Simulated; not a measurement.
# MgF2 (P4_2/mnm): P_Mg, q = −1, part 2 of 2

Wanted: the geometry of P_Mg at charge −1 in MgF2 (P4_2/mnm), and the states that it brings. We take a cell of 72 host atoms with 1 Mg taken out and 1 P put in.

Plane-wave PAW DFT, PBEsol; relaxation and single points of a defect supercell at fixed charge in a uniform background.

So far: Starting point; Geometry, PBEsol.

## (2) Geometry, PBEsol (continued)

Level of this step: plane-wave PAW DFT, PBEsol; relaxation of all atoms of a defect supercell at fixed charge in a uniform background; PAW set soft_1.

The steps of the relaxation:

| step | energy less that of the first step (eV) | largest force component (eV/Å) |
| --- | --- | --- |
| 1 | 0.0000 | 2.1888 |
| 2 | -1.2567 | 2.3562 |
| 3 | -2.8553 | 2.2834 |
| 4 | -3.8021 | 0.9786 |
| 5 | -4.2276 | 0.4774 |
| 6 | -4.4235 | 0.3074 |
| 7 | -4.4183 | 0.3324 |
| 8 | -4.5130 | 0.1129 |
| 9 | -4.5271 | 0.0633 |
| 10 | -4.5392 | 0.0328 |
| 11 | -4.5350 | 0.0591 |
| 12 | -4.5412 | 0.0054 |
| 13 | -4.5411 | 0.0181 |

Relaxation steps 7, 11 were tried and not accepted.

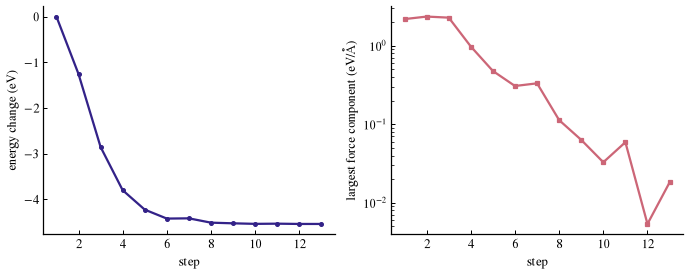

Energy and largest force along the relaxation.

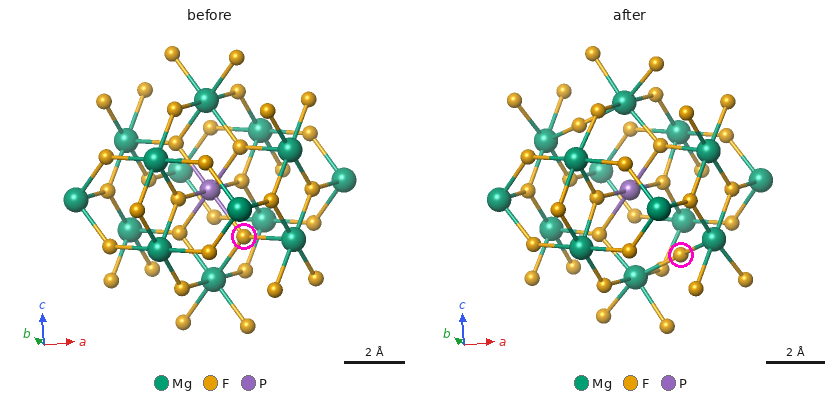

Before and after: the atoms that start within 5 Å of the centre. F48, which moves most, is ringed if it is among them.

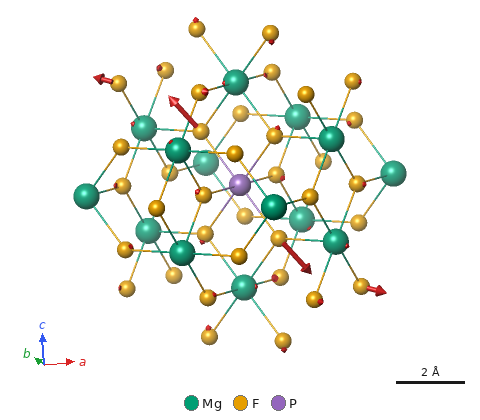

Displacements in the relaxation from the typed sites near the centre, exaggerated, the mean shift taken out; the longest in the cell stands for 0.94 Å.

The atoms that moved most (Å, from the sites as typed, ahead of the random displacement, the mean shift of all atoms taken out):

| atom | dx | dy | dz | length |
| --- | --- | --- | --- | --- |
| F48 | 0.601 | 0.038 | -0.721 | 0.939 |
| F34 | -0.596 | -0.034 | 0.722 | 0.937 |
| F45 | 0.362 | -0.269 | -0.100 | 0.462 |
| F23 | -0.361 | 0.269 | 0.099 | 0.461 |
| F65 | -0.067 | 0.147 | -0.030 | 0.164 |
| F3 | 0.066 | -0.146 | 0.029 | 0.163 |
| F6 | 0.114 | 0.097 | -0.047 | 0.156 |
| F58 | -0.113 | -0.096 | 0.047 | 0.156 |

The largest force component ends at 0.0181 eV/Å, within the tolerance of 0.02 eV/Å. The energy fell by 4.54 eV, counted from the randomly displaced start.

Neighbours of P68 at the end:

| atom | distance (Å) |
| --- | --- |
| F15 | 2.064 |
| F71 | 2.065 |
| F28 | 2.090 |
| F54 | 2.091 |
| F48 | 2.850 |
| F34 | 2.851 |
| Mg62 | 3.061 |
| Mg56 | 3.062 |

Among the bonds that opened: F34–P68 2.00 to 2.85 Å; F48–P68 2.00 to 2.85 Å.

## (3) Single point on the relaxed structure

Defect states can disperse in a cell of this size, so the energy is taken again at a 2×2×2 shifted mesh, on the relaxed structure. This run also reports how far each state near the gap is spread.

The sampling is now a 2×2×2 shifted mesh.

qm1.point/input.yaml

```yaml
crystal:
  checkpoint: "../qm1.relax.run"
  host: checkpoint
total_charge: -1
basis:
  ecutwfc: 420
  xc_grid: 2
hamiltonian:
  xc: pbesol
  pseudopotentials: { kind: paw, paw: { folder: soft_1 }, xc_functional: pbe }
kpoints:
  mp_grid: { grid: [2, 2, 2], shift: [0.5, 0.5, 0.5] }
scf:
  occupations: { method: fermi_dirac, width: 0.01 }
  max_iter: 60
output:
  forces: true
  eigenvalues: true
  charged_corrections:
    epsilon: [2.03, 2.03, 2.06]
    static_epsilon: [5.73, 5.73, 4.84]
    defect_position: [0.5, 0.5, 0.666667]
  eigenstates: { localisation: true }
  populations: true
  band_densities: [{ bands: [v1, v1] }, { bands: [c1, c1] }]
  write_density: true
  write_potential: true
  volumetric_format: npy
  elf: true
checkpoint:
  read: "../qm1.relax.run"
  write: "../qm1.point.run"
  compress: false
  write_wavefunctions: false
  write_every: 100000
```

Started as:

```
$ dft run input.yaml --threads 4 --pin off --max-ram 15073MiB --backend cpu --events-out ev --progress --plain --runs-dir out
```

Numbers of over 12 decimals in the logs are rounded to 6 here.

The log of the run:

```text
[...]
crystal.checkpoint: the structure is that of <dir>, a `relax` run, at its step 13: its result, under pbesol at a charge of -1 e; 72 atoms read, 0 with a starting moment; crystal.structure_sha256 for this input is
[...]
Crystal: 72 atoms, lattice volume = 791.292 Å³
Basis set: ecut = 420 eV, 15483 PW (Γ), exchange–correlation on 128×128×128 points (8 copies of the dense FFT grid, shifted against one another)
Bands: 358, of which v1, the nominal top of the filled ones, is band 286 counted from 1 (285 counted from 0)
Symmetry: 1 space group operations
[...]
k-points: 4 of 8 (time reversal used)
[...]
Stability of the state it starts from, as read at its close in the unpolarized treatment: not read negative (Ritz values of 1 − χ₀K, real part plus size of imaginary part, from 1.0 to 1.1, by its mixing steps under no symmetry)
[...]
iter 1 solved again at ethr=4.57e-8 eV; its pass at ethr=3.10e-3 eV (dr2=2.62e-4 eV) is discarded
[...]
SCF iter   4: F=-83242.651796 eV  HF=-83242.651796 eV  |F-HF|=2.84e-9  |Δ(HF+E_count)|=   8.02e-9  Δρ=1.70e-6  dr2=2.54e-8  ethr=1.75e-11  ⟨swp⟩=12.8  Hψ=9712  notcnv=0
SCF 1 converged in 4 iterations: F = -83242.651796 eV  dr2 = 2.54e-8
[...]
SCF converged after 4 iterations
Free energy (F): -83242.651796 eV
[...]
Internal energy: -83242.651796 eV  (E = F + TS)
E sigma→0 (E₀):  -83242.651796 eV
Fermi energy:    8.361575 eV
[...]
--- Forces (eV/Å), atoms counted from 1 ---
  atom   1  Mg    -0.00033605     0.00006246     0.00055594
  atom   2  Mg    -0.00156270     0.00054160     0.00343084
  [... 12 atoms left out ...]
  atom  15  F      0.00013374    -0.00149094    -0.00541825
  [... 12 atoms left out ...]
  atom  28  F     -0.00053589    -0.00330645     0.00425540
  [... 5 atoms left out ...]
  atom  34  F      0.01879308    -0.00949877    -0.00131823
  [... 13 atoms left out ...]
  atom  48  F     -0.01726442     0.00506565     0.00206270
  [... 4 atoms left out ...]
  atom  53  F      0.00222436     0.00704226     0.00092532
  atom  54  F      0.00210860     0.00051996    -0.00489479
  [... 1 atom left out ...]
  atom  56  Mg    -0.00428874     0.00445024    -0.00212910
  [... 5 atoms left out ...]
  atom  62  Mg     0.00311739    -0.00410479     0.00182273
  [... 5 atoms left out ...]
  atom  68  P     -0.00001455    -0.00000427     0.00102768
  [... 2 atoms left out ...]
  atom  71  F     -0.00063141     0.00025608     0.00477122
  [... 1 atom left out ...]
  max |Σ_I F_I| component: 4.14e-6 eV/Å
[...]
F Makov-Payne    = n/a  (the rows are of the electrons' constant alone; dft place-levels tells what screens the charge)
[...]
--- Band table (eV) ---
[...]
[... further k-points left out ...]
--- Löwdin populations: 72 sites ---
  site symbol       q [e]
     0     Mg      8.3468
     1     Mg      8.3466
  [... 12 atoms left out ...]
    14      F      7.6364
  [... 12 atoms left out ...]
    27      F      7.6344
  [... 5 atoms left out ...]
    33      F      7.7863
  [... 13 atoms left out ...]
    47      F      7.7862
  [... 4 atoms left out ...]
    52      F      7.7766
    53      F      7.6348
  [... 1 atom left out ...]
    55     Mg      8.3544
  [... 5 atoms left out ...]
    61     Mg      8.3545
  [... 5 atoms left out ...]
    67      P      4.7056
  [... 2 atoms left out ...]
    70      F      7.6367
  [... 1 atom left out ...]
  spilling = 0.004386 (of n_electrons = 572.000000)
--- Band densities, each state counted as filled ---
  window                                       electrons  max residual (eV)  cut levels
  bands: [v1, v1]                               2.000000             1.5e-9           0
  bands: [c1, c1]                               2.000000             1.7e-4           0
```

Elapsed: 86 s, on 4 threads of Arm Neoverse V1, shared host; peak memory 4.8 GiB.

Under PBEsol at a 2×2×2 shifted mesh the largest force component on this structure is 0.02 eV/Å.

States next to the filling edge at the first k-point, on the run's own zero (eigenstates.tsv). The participation number counts the atoms that a state is spread over, of 72; bands count from 0.

| spin | band | energy (eV) | occupation | participation | largest share on | share |
| --- | --- | --- | --- | --- | --- | --- |
| both | 280 | 2.644 | 2.00 | 4.7 | F48 | 0.33 |
| both | 281 | 2.681 | 2.00 | 3.9 | F48 | 0.36 |
| both | 282 | 2.708 | 2.00 | 6.0 | F34 | 0.28 |
| both | 283 | 2.740 | 2.00 | 4.7 | F34 | 0.30 |
| both | 284 | 3.596 | 2.00 | 7.0 | P68 | 0.27 |
| both | 285 | 7.443 | 2.00 | 2.3 | P68 | 0.66 |
| both | 286 | 9.306 | 0.00 | 4.3 | P68 | 0.45 |
| both | 287 | 9.475 | 0.00 | 5.4 | P68 | 0.40 |
| both | 288 | 10.043 | 0.00 | 25.6 | P68 | 0.16 |
| both | 289 | 11.069 | 0.00 | 57.3 | P68 | 0.03 |
| both | 290 | 11.172 | 0.00 | 55.7 | F5 | 0.03 |

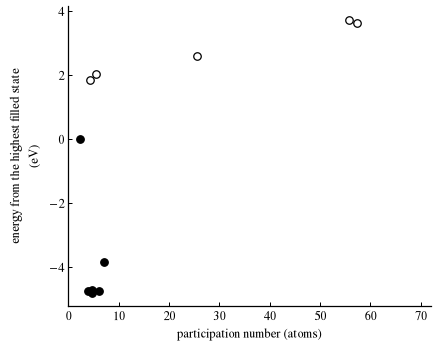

States next to the filling edge at the first k-point: energy against spread. Filled marks are occupied, open marks empty.

Under PBEsol at the first k-point of a 2×2×2 shifted mesh, the highest filled state is spread over 2 of 72 atoms, and the lowest empty one, 1.86 eV above it, is spread over 4 of 72 atoms.

Valence electrons by atom (Löwdin), nearest atoms first, with the excess over far atoms of the same element, which can also hold differences between inequivalent host sites (the log counts sites from 0):

| atom | distance from the centre (Å) | electrons | excess |
| --- | --- | --- | --- |
| P68 | 0.00 | 4.706 | - |
| F15 | 2.06 | 7.636 | -0.141 |
| F71 | 2.06 | 7.637 | -0.141 |
| F28 | 2.09 | 7.634 | -0.143 |
| F54 | 2.09 | 7.635 | -0.143 |
| F48 | 2.85 | 7.786 | 0.009 |
| F34 | 2.85 | 7.786 | 0.009 |
| Mg62 | 3.06 | 8.354 | 0.007 |

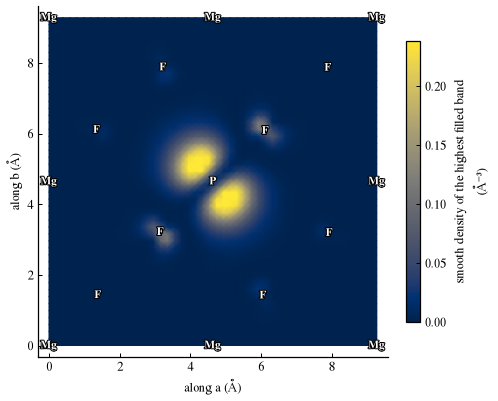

Smooth density of the highest filled band in the ab plane at fractional z = 0.667, through the centre, with atoms of Mg and F and P within 0.45 Å of it.

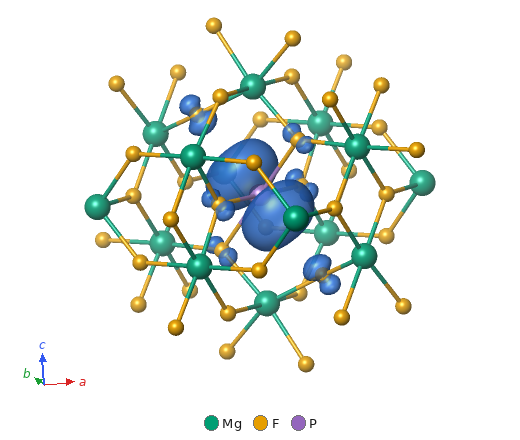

Surface of smooth density of the highest filled band = 0.05 Å⁻³, which holds about 70 % of the integral of its size. Atoms within 5.5 Å of the centre are drawn.

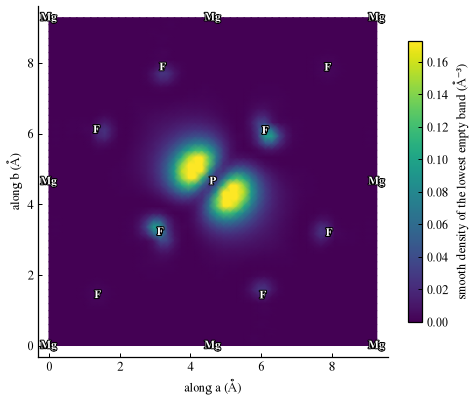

Smooth density of the lowest empty band in the ab plane at fractional z = 0.667, through the centre, with atoms of Mg and F and P within 0.45 Å of it.

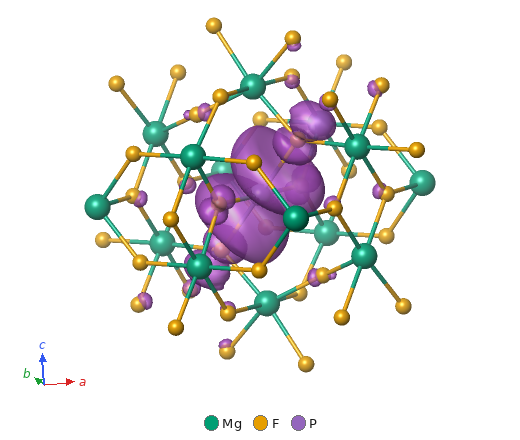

Surface of smooth density of the lowest empty band = 0.016 Å⁻³, which holds about 70 % of the integral of its size. Atoms within 5.5 Å of the centre are drawn.

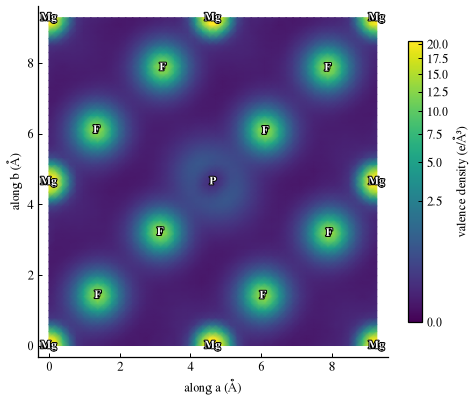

Valence density in the ab plane at fractional z = 0.667, through the centre, with atoms of Mg and F and P within 0.45 Å of it. It is the smooth field of the valence electrons, not physical close to the nuclei. The colour scale is stretched toward low values.

From the caveats of place-levels on the PBEsol run of this state at a 2×2×2 shifted mesh, each cut to its opening words:

- charge −1: its alignment with the host at atomic sites is doubtful: the mean over the far sites moves by +0.1055 eV from their farther parts to their nearer, more than [...]
- charge −1: the far atoms show a dipole or second moment of the defect's charge, for which the correction takes or leaves out 0.058 eV: further moments aren't read, and [...]
- charge −1: its displacements don't fall off away from the defect: farther atoms stand 0.026 Å off the host's places

## (4) Results

```json
{
 "charge": "−1",
 "total moment": "none, the run has no spin polarisation",
 "energy gained in the first finished relaxation of this state as set up": "4.54 eV, from the randomly displaced start",
 "largest displacement from the ideal sites": "0.94 Å",
 "neighbours of P68": "F 2.06, F 2.06, F 2.09, F 2.09, F 2.85, F 2.85 Å",
 "correction by place-levels, image charge and alignment (PBEsol)": "0.33 eV",
 "move of P68 off its site": "0.00 Å",
 "highest filled state at the first k-point": "spread over 2 of 72 atoms",
 "lowest empty state at the first k-point": "1.86 eV above it, spread over 4 of 72 atoms"
}
```

**Reading.** At charge −1 the cell relaxes by 4.54 eV from its start (a figure that depends in part on that start) in its first finished relaxation; after the last one (PBEsol) atoms stand up to 0.94 Å from the ideal sites; at the first k-point the highest filled state is spread over 2 of 72 atoms and the lowest empty one lies 1.86 eV above it. place-levels (PBEsol) holds charge −1 at 0 μB, and puts (0/−1) at 5.78 eV above the valence top, with a gap of 6.89 eV. The energy fell by 4.541 eV from the randomly displaced start; against the sites as typed, F48 ends farthest off, by 0.94 Å, once the mean shift is taken out. Against a neutral run at the same places, place-levels reads the difference in charge as narrow (1.12 Å where it is widest against the cell, wide from 1.59 Å); the carrier so read can be that of either run. What this leaves open: PBEsol makes the gap too small and tends to spread out bound carriers.

[Logs are printed without paths, hosts, clocks, repeated set-up lines and the standing remarks that a program may print on its own settings, such as how far it seeks lower states.]

[Hosts, paths, dates, database ids (printed as entryN), source tags and the programs' standing remarks are cut or masked in the printed files.]

[A defect's name tells the site on which it was built; relaxed atoms can leave that site.]

[For some hosts the program warned that the k-mesh of the response run may be too coarse for force constants and the static dielectric constant; such warnings are not shown here.]
